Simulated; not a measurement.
ReB2 (space group P6_3/mmc, No. 194): the end point of a relaxation with the program, DFT PBE, scalar-relativistic, plane waves, PAW.

```yaml
crystal:
  lattice:
    - [2.90982, 0.00000, 0.00000]
    - [-1.45491, 2.51998, 0.00000]
    - [0.00000, 0.00000, 7.49689]
  atoms:
    - { symbol: Re, position: [0.66667, 0.33333, 0.75000] }
    - { symbol: Re, position: [0.33333, 0.66667, 0.25000] }
    - { symbol: B, position: [0.66667, 0.33333, 0.45239] }
    - { symbol: B, position: [0.33333, 0.66667, 0.95239] }
    - { symbol: B, position: [0.66667, 0.33333, 0.04761] }
    - { symbol: B, position: [0.33333, 0.66667, 0.54761] }
```

Describe the stacking along c, with columns A (0, 0), B (1/3, 2/3), C (2/3, 1/3) of the hexagonal mesh.

B(C) – Re(B) – B(C) – B(B) – Re(C) – B(B) (six layers in 7.50 Å).

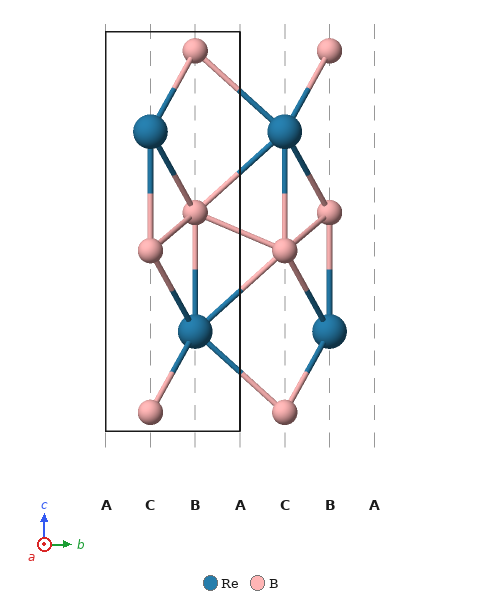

The picture looks along a close-packed row of the hexagonal mesh; c points upwards. The dashed lines mark the three columns A (0, 0), B (1/3, 2/3) and C (2/3, 1/3). The sequence starts with the first layer at or above the cell's origin.

The PBE cell relaxation behind this (6 atoms in its input) took 42 s (wall time) on one thread of Arm Neoverse V2. The command was `dft run input.yaml --threads 1 --pin off --max-ram 2048MiB --backend cpu --events-out ev --progress --plain --runs-dir out`. The host was shared, so the time is rough. The program was a development build.
